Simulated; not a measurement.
# CHGeO (quartet): one geometry, many settings

Aim: run CHGeO (quartet) at one geometry under a spread of methods and options, and see what each costs and gives.

Program: an electronic-structure code, Gaussian basis. Level of theory: the settings change from run to run. These are calculated values, not measurements.

20 further runs of the same task are left out: 10 that didn't finish, 10 set aside as unsound or not needed.

## (1) The geometry

The geometry is a PBE0/def2-TZVP stationary point (not a proven minimum) of the parent state, kept for this charge and spin. No spin-orbit coupling is included. The filled d shell of Ge may be among the frozen orbitals whatever the setting's name suggests; the logs give the count.

4 atoms, charge 0, spin multiplicity 4.

Atoms are counted from 1 here; the program's logs count them from 0.

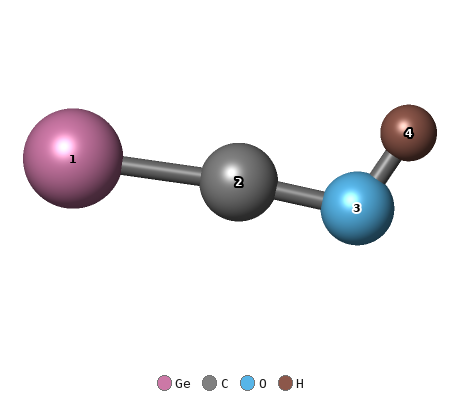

The structure; germanium pink, carbon grey, oxygen blue, hydrogen brown; atoms are numbered from 1 in the order of the file.

Coordinates:

```xyz
4

Ge    0.0000   -0.1604    2.0812
C     0.0000   -0.1673    0.3069
O     0.0000   -0.2714   -0.9792
H     0.0000    0.5992   -1.4089
```

## (2) CCSDT(Q) on UHF/STO-3G

Contents of in.yaml:

```yaml
crystal:
  periodic: [false, false, false]
  atoms:
    - {symbol: Ge, position_ang: [-0.000004, -0.160430, 2.081234]}
    - {symbol: C, position_ang: [0.000037, -0.167331, 0.306926]}
    - {symbol: O, position_ang: [-0.000016, -0.271400, -0.979246]}
    - {symbol: H, position_ang: [-0.000016, 0.599161, -1.408914]}
basis:
  gaussian: {orbitals: STO-3G}
magnetization: {spin_polarized: true, initial_magnetization: 3}
correlation: {method: ccsdt_q, electrons: outside_noble_gas}
```

Run with:

```
$ dft run in.yaml --threads 1 --pin off --events-out ev --progress --plain --max-ram 2393MiB
```

The program printed:

```text
Functional definition: HF
  name "HF"
  cite "Fock, Z. Phys. 61, 126 (1930) doi:10.1007/BF01340294"
  parent pbe
  exchange = exact_x
  correlation = 0
412 factors; integrals over basis functions are off by at most 6.1e-8 eV
mean field evaluation 1: about -58867.1256 eV, gradient 9.2e0 eV
mean field evaluation 2: about -58867.2136 eV, gradient 9.2e0 eV
mean field evaluation 4: about -58868.3825 eV, gradient 1.8e0 eV
mean field evaluation 8: about -58868.4950 eV, gradient 7.7e-4 eV
mean field evaluation 16: about -58868.2849 eV, gradient 1.8e0 eV
mean field evaluation 32: about -58868.1945 eV, gradient 3.1e-2 eV
mean field evaluation 64: about -58865.4153 eV, gradient 2.4e0 eV
mean field evaluation 96: about -58868.1854 eV, gradient 3.1e-3 eV
mean field evaluation 128: about -58865.2592 eV, gradient 1.4e-1 eV
mean field -58868.49236830 eV, -2163.3771920376 hartree, gradient 1.0e-6 eV, S^2 3.780980; 9 other end points of the search recorded, 0 dependent functions left out
determinant -58868.49236830 eV, -2163.3771920376 hartree, with singles and doubles -58871.45967454 eV, -2163.4862385308 hartree
determinant -58868.18541321 eV, -2163.3659116464 hartree, with singles and doubles -58870.97844590 eV, -2163.4685537045 hartree
determinant -58865.55119355 eV, -2163.2691058593 hartree, with singles and doubles -58869.58529187 eV, -2163.4173562381 hartree
determinant -58865.45671183 eV, -2163.2656337202 hartree, with singles and doubles -58869.39700067 eV, -2163.4104366643 hartree
determinant -58865.45335744 eV, -2163.2655104484 hartree, with singles and doubles -58869.66522609 eV, -2163.4202937664 hartree
determinant -58865.24293190 eV, -2163.2577774526 hartree, with singles and doubles -58869.51398877 eV, -2163.4147358974 hartree
determinant -58868.49236830 eV, -2163.3771920376 hartree, with singles and doubles -58871.46101911 eV, -2163.4862879429 hartree
determinant -58868.18541321 eV, -2163.3659116464 hartree, with singles and doubles -58870.97913064 eV, -2163.4685788680 hartree
16 core orbitals not correlated, not the lowest: weight in the atoms' cores, before any rotation towards them, 0.539 or more for the frozen orbitals, at most 0.363 for the correlated occupied ones
reference -58868.49236830 eV, -2163.3771920376 hartree; 9, 6 occupied and 4, 7 virtual orbitals, 412 factors
second order -2.19204148 eV of doubles, -0.00000000 eV of singles
cycle   1  -2.59535577 eV  change   -4.0e-1 eV  update   9.0e-2
cycle   2  -2.88165509 eV  change   -2.9e-1 eV  update   4.2e-2
cycle   3  -3.05283946 eV  change   -1.7e-1 eV  update   3.1e-2
cycle   4  -3.07416642 eV  change   -2.1e-2 eV  update   1.1e-2
cycle   5  -3.07952496 eV  change   -5.4e-3 eV  update   6.8e-3
cycle   6  -3.08217654 eV  change   -2.7e-3 eV  update   2.9e-3
cycle   7  -3.08272672 eV  change   -5.5e-4 eV  update   1.6e-3
cycle   8  -3.08253358 eV  change    1.9e-4 eV  update   8.4e-4
cycle   9  -3.08283071 eV  change   -3.0e-4 eV  update   5.1e-4
cycle  10  -3.08320001 eV  change   -3.7e-4 eV  update   2.0e-4
cycle  11  -3.08325532 eV  change   -5.5e-5 eV  update   9.0e-5
cycle  12  -3.08330861 eV  change   -5.3e-5 eV  update   5.0e-5
cycle  13  -3.08327725 eV  change    3.1e-5 eV  update   2.5e-5
cycle  14  -3.08326504 eV  change    1.2e-5 eV  update   1.4e-5
cycle  15  -3.08326704 eV  change   -2.0e-6 eV  update   9.4e-6
cycle  16  -3.08327263 eV  change   -5.6e-6 eV  update   5.9e-6
cycle  17  -3.08327690 eV  change   -4.3e-6 eV  update   3.7e-6
cycle  18  -3.08327668 eV  change    2.2e-7 eV  update   2.3e-6
cycle  19  -3.08327569 eV  change    9.9e-7 eV  update   1.3e-6
perturbative correction -0.00069027 eV, -0.0000253670 hartree
Total energy: -58871.57633426 eV, -2163.4905256963 hartree
```

Run time: 1.8 s. Hardware: 1 thread of Arm Neoverse V2, shared host.

From the report: ⟨S²⟩ of the determinant 3.781 (pure quartet: 3.75); correlation -3.0840 eV; T1 0.026; largest double amplitude 0.06.

## (3) BCCD(T) on UHF/cc-pVDZ

Changes to in.yaml since step 2:

```diff
@@ -8,4 +8,6 @@
 basis:
-  gaussian: {orbitals: STO-3G}
+  gaussian: {orbitals: cc-pVDZ}
 magnetization: {spin_polarized: true, initial_magnetization: 3}
-correlation: {method: ccsdt_q, electrons: outside_noble_gas}
+correlation: {method: bccd_t, electrons: outside_noble_gas}
+accuracy: high
+scf: {omitted_lower_state_checks: [cluster_reference]}
```

Launched as before.

The program printed:

```text
Functional definition: HF
  name "HF"
  cite "Fock, Z. Phys. 61, 126 (1930) doi:10.1007/BF01340294"
  parent pbe
  exchange = exact_x
  correlation = 0
these checks for a lower state are left out or cut short: cluster_reference
1203 factors; integrals over basis functions are off by at most 4.7e-9 eV
mean field evaluation 1: about -59550.3378 eV, gradient 1.4e1 eV
mean field evaluation 2: about -59550.3477 eV, gradient 1.4e1 eV
mean field evaluation 4: about -59551.7915 eV, gradient 3.1e0 eV
mean field evaluation 8: about -59551.9030 eV, gradient 2.3e-1 eV
mean field evaluation 16: about -59551.8120 eV, gradient 4.0e-1 eV
mean field evaluation 32: about -59551.6528 eV, gradient 1.3e0 eV
mean field -59551.90441518 eV, -2188.4921215273 hartree, gradient 3.4e-8 eV, S^2 3.797527; 7 other end points of the search recorded, 0 dependent functions left out
16 core orbitals not correlated: weight in the atoms' cores, before any rotation towards them, 0.998 or more for the frozen orbitals, at most 0.001 for the correlated occupied ones
reference -59551.90441518 eV, -2188.4921215273 hartree; 9, 6 occupied and 35, 38 virtual orbitals, 1203 factors
second order -8.87660744 eV of doubles, -0.00000000 eV of singles
cycle   1  -9.31647904 eV  change   -4.4e-1 eV  update   9.3e-2
cycle   2  -9.62091257 eV  change   -3.0e-1 eV  update   3.5e-2
cycle   3  -9.71891922 eV  change   -9.8e-2 eV  update   2.6e-2
cycle   4  -9.70583775 eV  change    1.3e-2 eV  update   1.0e-2
cycle   5  -9.70004528 eV  change    5.8e-3 eV  update   5.1e-3
cycle   6  -9.69998609 eV  change    5.9e-5 eV  update   2.0e-3
cycle   7  -9.69951575 eV  change    4.7e-4 eV  update   9.4e-4
cycle   8  -9.69939991 eV  change    1.2e-4 eV  update   5.1e-4
cycle   9  -9.69955079 eV  change   -1.5e-4 eV  update   2.5e-4
cycle  10  -9.69946528 eV  change    8.6e-5 eV  update   1.3e-4
cycle  11  -9.69949148 eV  change   -2.6e-5 eV  update   6.9e-5
cycle  12  -9.69949462 eV  change   -3.1e-6 eV  update   3.3e-5
cycle  13  -9.69950364 eV  change   -9.0e-6 eV  update   1.9e-5
cycle  14  -9.69950914 eV  change   -5.5e-6 eV  update   1.1e-5
cycle  15  -9.69950724 eV  change    1.9e-6 eV  update   6.3e-6
cycle  16  -9.69950649 eV  change    7.6e-7 eV  update   3.3e-6
cycle  17  -9.69950549 eV  change    1.0e-6 eV  update   1.7e-6
cycle  18  -9.69950590 eV  change   -4.1e-7 eV  update   8.8e-7
cycle  19  -9.69950630 eV  change   -4.0e-7 eV  update   4.3e-7
cycle  20  -9.69950631 eV  change   -9.4e-9 eV  update   2.1e-7
cycle  21  -9.69950627 eV  change    3.9e-8 eV  update   1.4e-7
cycle  22  -9.69950620 eV  change    8.0e-8 eV  update   1.1e-7
cycle  23  -9.69950619 eV  change    4.8e-9 eV  update   9.5e-8
cycle  24  -9.69950618 eV  change    7.8e-9 eV  update   8.7e-8
cycle  25  -9.69950606 eV  change    1.2e-7 eV  update   1.2e-7
cycle  26  -9.69950604 eV  change    1.5e-8 eV  update   8.2e-8
cycle  27  -9.69950605 eV  change   -2.4e-9 eV  update   7.0e-8
cycle  28  -9.69950603 eV  change    1.6e-8 eV  update   6.1e-8
cycle  29  -9.69950605 eV  change   -2.2e-8 eV  update   4.3e-8
cycle  30  -9.69950605 eV  change  -5.2e-10 eV  update   2.3e-8
cycle  31  -9.69950605 eV  change   -1.7e-9 eV  update   1.2e-8
cycle  32  -9.69950605 eV  change    1.0e-9 eV  update   6.3e-9
cycle  33  -9.69950605 eV  change   1.3e-10 eV  update   3.8e-9
cycle  34  -9.69950605 eV  change   7.0e-11 eV  update   2.0e-9
cycle  35  -9.69950605 eV  change  -3.8e-10 eV  update   1.0e-9
perturbative correction -0.31635450 eV, -0.0116258135 hartree
Total energy: -59561.92027573 eV, -2188.8601976137 hartree
Checks for a lower state left out: cluster_reference
```

Run time: 11 s. Hardware: 1 thread of Arm Neoverse V2, shared host; peak memory 0.31 GiB.

From the report: ⟨S²⟩ of the determinant 3.798 (pure quartet: 3.75); correlation -10.0159 eV; largest double amplitude 0.05.

## (4) MP2 on UHF/def2-SVP

Changes to in.yaml since step 3:

```diff
@@ -8,6 +8,6 @@
 basis:
-  gaussian: {orbitals: cc-pVDZ}
+  gaussian: {orbitals: def2-SVP}
 magnetization: {spin_polarized: true, initial_magnetization: 3}
-correlation: {method: bccd_t, electrons: outside_noble_gas}
-accuracy: high
-scf: {omitted_lower_state_checks: [cluster_reference]}
+correlation: {method: mp2, electrons: outside_noble_gas}
+scf: {lower_state_search: full}
+output: {forces: true}
```

Same command.

The program printed:

```text
Functional definition: HF
  name "HF"
  cite "Fock, Z. Phys. 61, 126 (1930) doi:10.1007/BF01340294"
  parent pbe
  exchange = exact_x
  correlation = 0
643 factors; integrals over basis functions are off by at most 1.3e-3 eV
mean field evaluation 1: about -59541.3310 eV, gradient 1.4e1 eV
mean field evaluation 2: about -59541.3348 eV, gradient 1.4e1 eV
mean field evaluation 4: about -59542.7837 eV, gradient 3.1e0 eV
mean field evaluation 8: about -59542.8964 eV, gradient 2.3e-1 eV
mean field evaluation 16: about -59542.8969 eV, gradient 4.5e-2 eV
mean field evaluation 32: about -59542.6134 eV, gradient 3.3e-3 eV
mean field evaluation 64: about -59542.5832 eV, gradient 1.1e0 eV
mean field evaluation 96: about -59540.5012 eV, gradient 4.8e0 eV
mean field evaluation 128: about -59540.7466 eV, gradient 3.1e0 eV
mean field evaluation 160: about -59542.8966 eV, gradient 2.2e-1 eV
mean field -59542.89774786 eV, -2188.1611326083 hartree, gradient 3.2e-6 eV, S^2 3.799596; 13 other end points of the search recorded, 0 dependent functions left out
16 core orbitals not correlated: weight in the atoms' cores, before any rotation towards them, 0.998 or more for the frozen orbitals, at most 0.001 for the correlated occupied ones
reference -59542.89774786 eV, -2188.1611326083 hartree; 9, 6 occupied and 40, 43 virtual orbitals, 643 factors
second order -8.83495107 eV of doubles, -0.00000000 eV of singles
the calculation of the forces begins
Total energy: -59551.73269893 eV, -2188.4858110716 hartree
Atom 0 at    -0.000004    -0.160430     2.081234 Å, force    -0.000088    -0.070109     5.756348 eV/Å
Atom 1 at     0.000037    -0.167331     0.306926 Å, force     0.000041     0.209100    -5.578936 eV/Å
Atom 2 at    -0.000016    -0.271400    -0.979246 Å, force     0.000029    -0.415450    -0.036579 eV/Å
Atom 3 at    -0.000016     0.599161    -1.408914 Å, force     0.000019     0.276460    -0.140833 eV/Å
Dipole moment:    -0.000003     0.316376    -0.715380 e Å
```

It took 6 s on 1 thread of Arm Neoverse V2, shared host.

From the report: ⟨S²⟩ of the determinant 3.800 (pure quartet: 3.75).

## (5) CCSDTQ on UHF/STO-3G

Changes to in.yaml since step 4:

```diff
@@ -8,6 +8,4 @@
 basis:
-  gaussian: {orbitals: def2-SVP}
+  gaussian: {orbitals: STO-3G}
 magnetization: {spin_polarized: true, initial_magnetization: 3}
-correlation: {method: mp2, electrons: outside_noble_gas}
-scf: {lower_state_search: full}
-output: {forces: true}
+correlation: {method: ccsdtq, electrons: outside_noble_gas}
```

Same command.

The program printed:

```text
Functional definition: HF
  name "HF"
  cite "Fock, Z. Phys. 61, 126 (1930) doi:10.1007/BF01340294"
  parent pbe
  exchange = exact_x
  correlation = 0
412 factors; integrals over basis functions are off by at most 6.1e-8 eV
mean field evaluation 1: about -58867.1256 eV, gradient 9.2e0 eV
mean field evaluation 2: about -58867.2136 eV, gradient 9.2e0 eV
mean field evaluation 4: about -58868.3825 eV, gradient 1.8e0 eV
mean field evaluation 8: about -58868.4950 eV, gradient 7.7e-4 eV
mean field evaluation 16: about -58868.2849 eV, gradient 1.8e0 eV
mean field evaluation 32: about -58868.1945 eV, gradient 3.1e-2 eV
mean field evaluation 64: about -58865.4153 eV, gradient 2.4e0 eV
mean field evaluation 96: about -58868.1854 eV, gradient 3.1e-3 eV
mean field evaluation 128: about -58865.2592 eV, gradient 1.4e-1 eV
mean field -58868.49236830 eV, -2163.3771920376 hartree, gradient 1.0e-6 eV, S^2 3.780980; 9 other end points of the search recorded, 0 dependent functions left out
determinant -58868.49236830 eV, -2163.3771920376 hartree, with singles and doubles -58871.45967454 eV, -2163.4862385308 hartree
determinant -58868.18541321 eV, -2163.3659116464 hartree, with singles and doubles -58870.97844590 eV, -2163.4685537045 hartree
determinant -58865.55119355 eV, -2163.2691058593 hartree, with singles and doubles -58869.58529187 eV, -2163.4173562381 hartree
determinant -58865.45671183 eV, -2163.2656337202 hartree, with singles and doubles -58869.39700067 eV, -2163.4104366643 hartree
determinant -58865.45335744 eV, -2163.2655104484 hartree, with singles and doubles -58869.66522609 eV, -2163.4202937664 hartree
determinant -58865.24293190 eV, -2163.2577774526 hartree, with singles and doubles -58869.51398877 eV, -2163.4147358974 hartree
determinant -58868.49236830 eV, -2163.3771920376 hartree, with singles and doubles -58871.46101911 eV, -2163.4862879429 hartree
determinant -58868.18541321 eV, -2163.3659116464 hartree, with singles and doubles -58870.97913064 eV, -2163.4685788680 hartree
16 core orbitals not correlated, not the lowest: weight in the atoms' cores, before any rotation towards them, 0.539 or more for the frozen orbitals, at most 0.363 for the correlated occupied ones
reference -58868.49236830 eV, -2163.3771920376 hartree; 9, 6 occupied and 4, 7 virtual orbitals, 412 factors
second order -2.19204148 eV of doubles, -0.00000000 eV of singles
cycle   1  -2.59535582 eV  change   -4.0e-1 eV  update   9.0e-2
cycle   2  -2.88417703 eV  change   -2.9e-1 eV  update   4.3e-2
cycle   3  -3.04775571 eV  change   -1.6e-1 eV  update   3.2e-2
cycle   4  -3.07221115 eV  change   -2.4e-2 eV  update   1.2e-2
cycle   5  -3.07822938 eV  change   -6.0e-3 eV  update   8.4e-3
cycle   6  -3.08168160 eV  change   -3.5e-3 eV  update   4.0e-3
cycle   7  -3.08270960 eV  change   -1.0e-3 eV  update   2.6e-3
cycle   8  -3.08208008 eV  change    6.3e-4 eV  update   1.4e-3
cycle   9  -3.08216256 eV  change   -8.2e-5 eV  update   1.0e-3
cycle  10  -3.08280444 eV  change   -6.4e-4 eV  update   6.1e-4
cycle  11  -3.08291907 eV  change   -1.1e-4 eV  update   4.7e-4
cycle  12  -3.08305019 eV  change   -1.3e-4 eV  update   3.5e-4
cycle  13  -3.08305593 eV  change   -5.7e-6 eV  update   2.4e-4
cycle  14  -3.08301494 eV  change    4.1e-5 eV  update   2.0e-4
cycle  15  -3.08299403 eV  change    2.1e-5 eV  update   1.2e-4
cycle  16  -3.08299267 eV  change    1.4e-6 eV  update   3.5e-5
cycle  17  -3.08299847 eV  change   -5.8e-6 eV  update   2.0e-5
cycle  18  -3.08300150 eV  change   -3.0e-6 eV  update   2.4e-5
cycle  19  -3.08300559 eV  change   -4.1e-6 eV  update   7.0e-6
cycle  20  -3.08300844 eV  change   -2.9e-6 eV  update   2.4e-6
cycle  21  -3.08300772 eV  change    7.2e-7 eV  update   2.1e-6
cycle  22  -3.08300733 eV  change    3.9e-7 eV  update   1.5e-6
Total energy: -58871.57537563 eV, -2163.4904904672 hartree
```

Wall time 26 s (1 thread of Arm Neoverse V2, shared host).

From the report: ⟨S²⟩ of the determinant 3.781 (pure quartet: 3.75); correlation -3.0830 eV; T1 0.026; largest double amplitude 0.06.

## (6) CCSD(T)/cc-pVDZ

Changes to in.yaml since step 5:

```diff
@@ -8,4 +8,8 @@
 basis:
-  gaussian: {orbitals: STO-3G}
-magnetization: {spin_polarized: true, initial_magnetization: 3}
-correlation: {method: ccsdtq, electrons: outside_noble_gas}
+  gaussian: {orbitals: cc-pVDZ}
+magnetization: {spin_polarized: false, initial_magnetization: 3}
+hamiltonian: {xc: {name: r2SCAN}}
+correlation: {method: ccsd_t, electrons: outside_noble_gas}
+accuracy: high
+scf: {omitted_lower_state_checks: [cluster_reference]}
+output: {forces: true}
```

Same command.

The program printed:

```text
Functional definition: r2SCAN
  name "r2SCAN"
  cite "Furness, Kaplan, Ning, Perdew & Sun, J. Phys. Chem. Lett. 11, 8208 (2020) doi:10.1021/acs.jpclett.0c02405"
  cite "Furness, Kaplan, Ning, Perdew & Sun, J. Phys. Chem. Lett. 11, 9248 (2020) doi:10.1021/acs.jpclett.0c03077"
  parent r2scan
  parameter k0 = 0.174
  parameter k1 = 0.065
  parameter a1 = 4.9479
  exchange = r2scan_x(k0 = k0, k1 = k1, a1 = a1)
  correlation = r2scan_c
these checks for a lower state are left out or cut short: cluster_reference
1203 factors; integrals over basis functions are off by at most 4.7e-9 eV
mean field evaluation 1: about -59608.1718 eV, gradient 3.0e1 eV
mean field evaluation 2: about -59608.1710 eV, gradient 3.0e1 eV
mean field evaluation 4: about -59609.9317 eV, gradient 8.0e0 eV
mean field evaluation 8: about -59610.1726 eV, gradient 1.9e-1 eV
mean field evaluation 16: about -59610.1727 eV, gradient 1.9e-4 eV
mean field evaluation 32: about -59610.0736 eV, gradient 8.7e-1 eV
mean field -59610.17267031 eV, -2190.6334404075 hartree, gradient 4.7e-8 eV, S^2 3.750000; 4 other end points of the search recorded, 0 dependent functions left out
16 core orbitals not correlated: weight in the atoms' cores, before any rotation towards them, 0.997 or more for the frozen orbitals, at most 0.001 for the correlated occupied ones
reference -59550.85969239 eV, -2188.4537286727 hartree; 9, 6 occupied and 35, 38 virtual orbitals, 1203 factors
second order -9.66614344 eV of doubles, -0.49873282 eV of singles
cycle   1  -10.06616303 eV  change    9.5e-2 eV  update   9.7e-2
cycle   2  -10.37462051 eV  change   -3.1e-1 eV  update   3.9e-2
cycle   3  -10.47433095 eV  change   -1.0e-1 eV  update   1.3e-2
cycle   4  -10.47720624 eV  change   -2.9e-3 eV  update   4.6e-3
cycle   5  -10.47840134 eV  change   -1.2e-3 eV  update   2.5e-3
cycle   6  -10.47929646 eV  change   -9.0e-4 eV  update   1.2e-3
cycle   7  -10.47924334 eV  change    5.3e-5 eV  update   5.9e-4
cycle   8  -10.47934644 eV  change   -1.0e-4 eV  update   2.7e-4
cycle   9  -10.47943128 eV  change   -8.5e-5 eV  update   1.6e-4
cycle  10  -10.47934330 eV  change    8.8e-5 eV  update   8.2e-5
cycle  11  -10.47938599 eV  change   -4.3e-5 eV  update   3.9e-5
cycle  12  -10.47937463 eV  change    1.1e-5 eV  update   1.8e-5
cycle  13  -10.47938427 eV  change   -9.6e-6 eV  update   9.0e-6
cycle  14  -10.47938386 eV  change    4.1e-7 eV  update   5.3e-6
cycle  15  -10.47938416 eV  change   -3.1e-7 eV  update   2.8e-6
cycle  16  -10.47938318 eV  change    9.9e-7 eV  update   1.2e-6
cycle  17  -10.47938283 eV  change    3.5e-7 eV  update   5.4e-7
cycle  18  -10.47938261 eV  change    2.2e-7 eV  update   2.3e-7
cycle  19  -10.47938261 eV  change   -1.2e-9 eV  update   1.2e-7
cycle  20  -10.47938260 eV  change    1.1e-8 eV  update   8.9e-8
cycle  21  -10.47938259 eV  change    1.2e-8 eV  update   7.8e-8
cycle  22  -10.47938259 eV  change   -6.2e-9 eV  update   7.2e-8
cycle  23  -10.47938245 eV  change    1.5e-7 eV  update   1.0e-7
cycle  24  -10.47938247 eV  change   -2.0e-8 eV  update   6.5e-8
cycle  25  -10.47938245 eV  change    1.3e-8 eV  update   5.6e-8
cycle  26  -10.47938246 eV  change   -9.8e-9 eV  update   4.8e-8
cycle  27  -10.47938245 eV  change    9.8e-9 eV  update   2.9e-8
cycle  28  -10.47938246 eV  change   -5.9e-9 eV  update   1.4e-8
cycle  29  -10.47938246 eV  change  -4.4e-10 eV  update   6.5e-9
cycle  30  -10.47938246 eV  change  -2.5e-10 eV  update   3.3e-9
cycle  31  -10.47938246 eV  change    2.0e-9 eV  update   1.7e-9
cycle  32  -10.47938246 eV  change   3.4e-10 eV  update  9.2e-10
perturbative correction -0.33689026 eV, -0.0123804886 hartree
the calculation of the forces begins
Total energy: -59561.67596510 eV, -2188.8512193636 hartree
Atom 0 at    -0.000004    -0.160430     2.081234 Å, force    -0.000118    -0.020946     6.161858 eV/Å
Atom 1 at     0.000037    -0.167331     0.306926 Å, force     0.000131     0.197553    -5.096279 eV/Å
Atom 2 at    -0.000016    -0.271400    -0.979246 Å, force    -0.000025    -0.710870    -0.843892 eV/Å
Atom 3 at    -0.000016     0.599161    -1.408914 Å, force     0.000011     0.534264    -0.221687 eV/Å
Dipole moment:    -0.000000     0.296815    -0.689114 e Å
Checks for a lower state left out: cluster_reference
```

Run time: 54 s. Hardware: 1 thread of Arm Neoverse V2, shared host; peak memory 0.36 GiB.

From the report: correlation -10.8163 eV; T1 0.023; largest double amplitude 0.05. The orbitals are Kohn-Sham ones, so correlation energy and T1 don't compare with those on Hartree-Fock orbitals.

(Continued in part 2 of 2.)
